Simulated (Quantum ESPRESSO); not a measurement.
**Relaxation of cell and atoms of I (part 1 of 2)**

The run: relaxation of cell and atoms of I (Cmce, 4 atoms in the cell). Method and program: Kohn-Sham DFT of a periodic cell, rev-vdW-DF2, PseudoDojo 0.4.1 SR PBE standard, no spin polarisation (Quantum ESPRESSO 7.5).

The structure derives from an entry of the Crystallography Open Database.

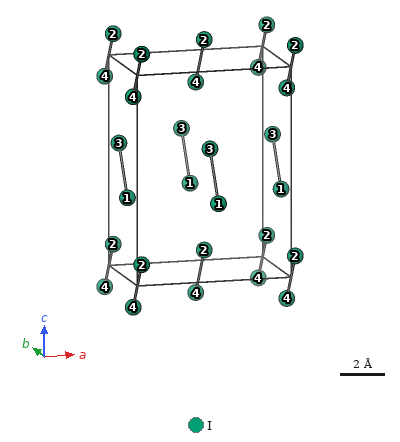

Fig. 1: The structure (ball-and-stick view of the cell 2 times as large as that of the calculation, set on its symmetry axes, seen slightly off an axis; atoms are numbered from 1 in the order of the input). Near neighbours in the crystal (not all of them lie inside the picture): I has 1 I at 2.68 Å.

## Summary

```json
{"quantity": "outcome", "value": "converged"}
{"quantity": "space group (tolerance 0.01 Å)", "value": "Cmce (64)"}
{"quantity": "electrons treated", "value": "28"}
{"quantity": "free energy", "value": "−1409.7375 eV"}
{"quantity": "Fermi energy", "value": "4.713 eV"}
{"quantity": "gap on the k-point mesh", "value": "1.07 eV"}
{"quantity": "pressure", "value": "0.02 GPa"}
{"quantity": "final volume", "value": "151.96 Å³"}
{"quantity": "largest force (length of the vector) at the end", "value": "0.003 eV/Å"}
{"quantity": "final cell", "value": "a = 4.351 Å, b = 4.351 Å, c = 9.394 Å, α = 90.00°, β = 90.00°, γ = 58.70°"}
{"quantity": "hardware", "value": "1 thread of Arm Neoverse V2, 24 GiB of memory available, shared host"}
{"quantity": "wall time", "value": "8.3 min"}
{"quantity": "peak memory", "value": "0.3 GiB"}
```

## Remarks

The record of the run, not the program, notes: potentials made for another functional. Points of doubt noted for this run: coarse mesh; potentials made for another functional. The k-point mesh is coarse for a cell of this size, so the results may not be converged.

## Input
```
&CONTROL
  calculation = 'vc-relax'
  prefix = 'pwscf'
  outdir = './tmp'
  pseudo_dir = './pseudo'
  tprnfor = .true.
  tstress = .true.
  disk_io = 'low'
  nstep = 40
  forc_conv_thr = 0.0004
  etot_conv_thr = 1d-05
/
&SYSTEM
  ibrav = 0
  nat = 4
  ntyp = 1
  ecutwfc = 70
  nbnd = 21
  input_dft = 'vdw-df2-b86r'
  occupations = 'smearing'
  smearing = 'fd'
  degauss = 0.00367493
/
&ELECTRONS
  conv_thr = 8d-10
  electron_maxstep = 120
  mixing_beta = 0.5
/
&IONS
  ion_dynamics = 'bfgs'
/
&CELL
  cell_dynamics = 'bfgs'
  press = 0
  press_conv_thr = 0.3
/
ATOMIC_SPECIES
I    126.9045 I.upf
CELL_PARAMETERS angstrom
   3.6350350000   -2.3950200000    0.0000000000
   3.6350350000    2.3950200000    0.0000000000
   0.0000000000    0.0000000000    9.7934400000
ATOMIC_POSITIONS angstrom
I      3.6350350000   -0.7151529720    3.7645983360
I      3.6350350000    1.6798670280    1.1321216640
I      3.6350350000    0.7151529720    6.0288416640
I      3.6350350000   -1.6798670280    8.6613183360
K_POINTS automatic
3 3 1 0 0 0
```

Launched with:
```bash
OMP_NUM_THREADS=1 pw.x -in pw.in > pw.out
```

## Log
```
This program is part of the open-source Quantum ESPRESSO suite
     for quantum simulation of materials; please cite
         "P. Giannozzi et al., J. Phys.:Condens. Matter 21 395502 (2009);
         "P. Giannozzi et al., J. Phys.:Condens. Matter 29 465901 (2017);
         "P. Giannozzi et al., J. Chem. Phys. 152 154105 (2020);
          URL
     in publications or presentations arising from this work. More details at

     IMPORTANT: XC functional enforced from input :
     Exchange-correlation= VDW-DF2-B86R
                           (   1   4  26   0   2   0   0)
     Any further DFT definition will be discarded
     Please, verify this is what you really want

     Message from routine setup:
     using ibrav=0 with symmetry is DISCOURAGED, use correct ibrav instead

     G-vector sticks info
     --------------------
     sticks:   dense  smooth     PW     G-vecs:    dense   smooth      PW
     Sum        1381    1381    387                90923    90923   13407

     Using Slab Decomposition

     bravais-lattice index     =            0
     lattice parameter (alat)  =       8.2262  a.u.
     unit-cell volume          =    1150.7463 (a.u.)^3
     number of atoms/cell      =            4
     number of atomic types    =            1
     number of electrons       =        28.00
     number of Kohn-Sham states=           21
     kinetic-energy cutoff     =      70.0000  Ry
     charge density cutoff     =     280.0000  Ry
     scf convergence threshold =      8.0E-10
     mixing beta               =       0.5000
     number of iterations used =            8  plain     mixing
     energy convergence thresh.=      1.0E-05
     force convergence thresh. =      4.0E-04
     press convergence thresh. =      3.0E-01
     Exchange-correlation= VDW-DF2-B86R
                           (   1   4  26   0   2   0   0)
     nstep                     =           40

     celldm(1)=   8.226193  celldm(2)=   0.000000  celldm(3)=   0.000000
     celldm(4)=   0.000000  celldm(5)=   0.000000  celldm(6)=   0.000000

     crystal axes: (cart. coord. in units of alat)
               a(1) = (   0.835042  -0.550185   0.000000 )
               a(2) = (   0.835042   0.550185   0.000000 )
               a(3) = (   0.000000   0.000000   2.249755 )

     reciprocal axes: (cart. coord. in units 2 pi/alat)
               b(1) = (  0.598772 -0.908784  0.000000 )
               b(2) = (  0.598772  0.908784 -0.000000 )
               b(3) = ( -0.000000  0.000000  0.444493 )

     PseudoPot. # 1 for I  read from file:
     I.upf
     Pseudo is Norm-conserving + core correction, Zval =  7.0
     Generated using ONCVPSP code by D. R. Hamann
     Using radial grid of 1196 points,  6 beta functions with:
                l(1) =   0
                l(2) =   0
                l(3) =   1
                l(4) =   1
                l(5) =   2
                l(6) =   2

     atomic species   valence    mass     pseudopotential
     I                 7.00   126.90450     I ( 1.00)

      8 Sym. Ops., with inversion, found ( 4 have fractional translation)

   Cartesian axes

     site n.     atom                  positions (alat units)
         1        I      tau(   1) = (   0.8350425  -0.1642854   0.8648059  )
         2        I      tau(   2) = (   0.8350425   0.3859001   0.2600717  )
         3        I      tau(   3) = (   0.8350425   0.1642854   1.3849492  )
         4        I      tau(   4) = (   0.8350425  -0.3859001   1.9896834  )

     number of k points=     4  Fermi-Dirac smearing, width (Ry)=  0.0037
                       cart. coord. in units 2pi/alat
        k(    1) = (   0.0000000   0.0000000   0.0000000), wk =   0.2222222
        k(    2) = (   0.1995906   0.3029281   0.0000000), wk =   0.8888889
        k(    3) = (   0.3991813   0.0000000   0.0000000), wk =   0.4444444
        k(    4) = (  -0.0000000  -0.6058563   0.0000000), wk =   0.4444444

     Dense  grid:    90923 G-vectors     FFT dimensions: (  48,  48, 100)

     Initial potential from superposition of free atoms

     starting charge      27.9997, renormalised to      28.0000

     %%%%%%%%%%%%%%%%%%%%%%%%%%%%%%%%%%%%%%%%%%%%%%%%%%%%%%%%%%%%%%%%%%%%%%%%
     %                                                                      %
     % You are using vdW-DF, which was implemented by the Thonhauser group. %
     % Please cite the following two papers that made this development      %
     % possible and the two reviews that describe the various versions:     %
     %                                                                      %
     %   T. Thonhauser et al., PRL 115, 136402 (2015).                      %
     %   T. Thonhauser et al., PRB 76, 125112 (2007).                       %
     %   K. Berland et al., Rep. Prog. Phys. 78, 066501 (2015).             %
     %   D.C. Langreth et al., J. Phys.: Condens. Matter 21, 084203 (2009). %
     %                                                                      %
     % If you are calculating stress with vdW-DF, please also cite:         %
     %                                                                      %
     %   R. Sabatini et al., J. Phys.: Condens. Matter 24, 424209 (2012).   %
     %                                                                      %
     %%%%%%%%%%%%%%%%%%%%%%%%%%%%%%%%%%%%%%%%%%%%%%%%%%%%%%%%%%%%%%%%%%%%%%%%

     %%%%%%%%%%%%%%%%%%%%%%%%%%%%%%%%%%%%%%%%%%%%%%%%%%%%%%%%%%%%%%%%%%%%%%%%
     %                                                                      %
     %  vdW-DF NEWS:                                                        %
     %                                                                      %
     %  * vdW-DF3 is now available. DOI: 10.1021/acs.jctc.0c00471           %
     %    use with input_dft = 'vdW-DF3-opt1' or 'vdW-DF3-opt2'             %
     %                                                                      %
     %  * Unscreened and range-separated hybrid vdW-DF-cx functionals       %
     %    DOI: 10.1063/1.4986522 and 10.1088/1361-648X/ac2ad2               %
     %    use with input_dft = 'vdW-DF-cx0'    and 'vdW-DF-ahcx'            %
     %  * Unscreened and range-separated hybrid vdW-DF2-b86r functionals    %
     %    DOI: 10.1063/1.4986522 and DOI: 10.1103/PhysRevX.12.041003        %
     %    use with input_dft = 'vdW-DF2-br0' and 'vdW-DF2-ahbr'             %
     %                                                                      %
     %%%%%%%%%%%%%%%%%%%%%%%%%%%%%%%%%%%%%%%%%%%%%%%%%%%%%%%%%%%%%%%%%%%%%%%%

     Starting wfcs are   16 randomized atomic wfcs +    5 random wfcs

     Self-consistent Calculation

     iteration #  1     ecut=    70.00 Ry     beta= 0.50
     Davidson diagonalization with overlap
     ethr =  1.00E-02,  avg # of iterations =  8.2

     Threshold (ethr) on eigenvalues was too large:
     Diagonalizing with lowered threshold

     Davidson diagonalization with overlap
     ethr =  2.01E-04,  avg # of iterations =  7.8

     total energy              =    -103.57757427 Ry
     estimated scf accuracy    <       0.05283411 Ry

     iteration #  2     ecut=    70.00 Ry     beta= 0.50
     Davidson diagonalization with overlap
     ethr =  1.89E-04,  avg # of iterations =  1.0

     total energy              =    -103.57892847 Ry
     estimated scf accuracy    <       0.00609468 Ry

     iteration #  3     ecut=    70.00 Ry     beta= 0.50
     Davidson diagonalization with overlap
     ethr =  2.18E-05,  avg # of iterations =  2.8

     total energy              =    -103.57958353 Ry
     estimated scf accuracy    <       0.00017435 Ry

     iteration #  4     ecut=    70.00 Ry     beta= 0.50
     Davidson diagonalization with overlap
     ethr =  6.23E-07,  avg # of iterations =  8.2

     total energy              =    -103.57961830 Ry
     estimated scf accuracy    <       0.00002183 Ry

     iteration #  5     ecut=    70.00 Ry     beta= 0.50
     Davidson diagonalization with overlap
     ethr =  7.80E-08,  avg # of iterations =  1.0

     total energy              =    -103.57962020 Ry
     estimated scf accuracy    <       0.00000100 Ry

     iteration #  6     ecut=    70.00 Ry     beta= 0.50
     Davidson diagonalization with overlap
     ethr =  3.59E-09,  avg # of iterations =  2.0

     total energy              =    -103.57962037 Ry
     estimated scf accuracy    <       0.00000006 Ry

     iteration #  7     ecut=    70.00 Ry     beta= 0.50
     Davidson diagonalization with overlap
     ethr =  2.12E-10,  avg # of iterations =  2.0

     total energy              =    -103.57962038 Ry
     estimated scf accuracy    <          3.8E-09 Ry

     iteration #  8     ecut=    70.00 Ry     beta= 0.50
     Davidson diagonalization with overlap
     ethr =  1.35E-11,  avg # of iterations =  2.0

     End of self-consistent calculation

          k = 0.0000 0.0000 0.0000 ( 11303 PWs)   bands (ev):

   -10.7344 -10.2737  -8.6618  -7.7072  -1.6773  -0.3149   1.0845   1.1395
     1.6297   1.7308   1.7519   2.2974   2.8091   2.8682   4.2436   5.0845
     8.0235   8.0716   8.2285   9.8191  10.1470

          k = 0.1996 0.3029 0.0000 ( 11368 PWs)   bands (ev):

   -10.4448 -10.1939  -8.4263  -7.9631  -1.6925  -1.1398   0.2124   0.3110
     1.1426   1.2852   1.9821   2.0269   2.4956   2.5724   4.7472   5.0041
     8.4699   8.4829   9.7540   9.9885  10.4076

          k = 0.3992 0.0000 0.0000 ( 11398 PWs)   bands (ev):

   -10.5031 -10.1041  -8.4636  -7.6739  -1.4793  -0.5537  -0.2412   0.3683
     0.6899   0.7963   1.6115   1.6648   2.1707   2.6465   4.1961   4.7943
     8.2319   8.8929   9.4205   9.5018  10.6734

          k =-0.0000-0.6059 0.0000 ( 11416 PWs)   bands (ev):

   -10.2915 -10.1317  -8.2816  -8.0002  -1.5243  -1.2994  -0.2249   0.3659
     0.4807   0.5462   1.4399   1.8088   2.0983   2.6612   4.7286   4.8686
     9.3331   9.4203  10.5680  10.5766  10.7176

     the Fermi energy is     3.5184 ev

!    total energy              =    -103.57962038 Ry
     estimated scf accuracy    <          7.8E-11 Ry
     smearing contrib. (-TS)   =      -0.00000007 Ry
     internal energy E=F+TS    =    -103.57962031 Ry

     The total energy is F=E-TS. E is the sum of the following terms:
     one-electron contribution =       0.84777001 Ry
     hartree contribution      =      10.17313207 Ry
     xc contribution           =     -31.69349880 Ry
     ewald contribution        =     -82.90702359 Ry

     convergence has been achieved in   8 iterations

     Forces acting on atoms (cartesian axes, Ry/au):

     atom    1 type  1   force =     0.00000000   -0.02194224   -0.04187024
     atom    2 type  1   force =    -0.00000000   -0.02194224    0.04187024
     atom    3 type  1   force =    -0.00000000    0.02194224    0.04187024
     atom    4 type  1   force =     0.00000000    0.02194224   -0.04187024

     Total force =     0.094543     Total SCF correction =     0.000005

     Computing stress (Cartesian axis) and pressure

          total   stress  (Ry/bohr**3)                   (kbar)     P=        6.07
   0.00000644   0.00000000   0.00000000            0.95        0.00        0.00
  -0.00000000  -0.00002048   0.00000000           -0.00       -3.01        0.00
   0.00000000   0.00000000   0.00013779            0.00        0.00       20.27

     BFGS Geometry Optimization
     Energy error            =      9.5E-03 Ry
     Gradient error          =      4.2E-02 Ry/Bohr
     Cell gradient error     =      2.0E+01 kbar

     number of scf cycles    =   1
     number of bfgs steps    =   0

     enthalpy           new  =    -103.5796203844 Ry

     new trust radius        =       0.0472713335 bohr
     new conv_thr            =       0.0000000008 Ry

     new unit-cell volume =   1154.30494 a.u.^3 (   171.05034 Ang^3 )
     density =      4.92790 g/cm^3

CELL_PARAMETERS (angstrom)
   3.635619852  -2.393793856   0.000000000
   3.635619852   2.393793856   0.000000000
   0.000000000   0.000000000   9.827176231

ATOMIC_POSITIONS (angstrom)
I                3.6356198516       -0.7263922356        3.7553334415
I                3.6356198516        1.6674016200        1.1582546741
I                3.6356198516        0.7263922356        6.0718427896
I                3.6356198516       -1.6674016200        8.6689215570

     NEW-OLD atomic charge density approx. for the potential
     New effective cutoffs (rho, wfc):  280.03   70.03

     Self-consistent Calculation

     iteration #  1     ecut=    70.00 Ry     beta= 0.50
     Davidson diagonalization with overlap
     ethr =  1.00E-06,  avg # of iterations =  7.5

     total energy              =    -103.58700273 Ry
     estimated scf accuracy    <       0.00012642 Ry

     iteration #  2     ecut=    70.00 Ry     beta= 0.50
     Davidson diagonalization with overlap
     ethr =  4.52E-07,  avg # of iterations =  1.0

     total energy              =    -103.58700601 Ry
     estimated scf accuracy    <       0.00001683 Ry

[... 169 further cycles ...]
     iteration #  6     ecut=    70.00 Ry     beta= 0.50
     Davidson diagonalization with overlap
     ethr =  1.83E-13,  avg # of iterations =  3.8

     End of self-consistent calculation

          k = 0.0000 0.0000 0.0000 ( 11303 PWs)   bands (ev):
```
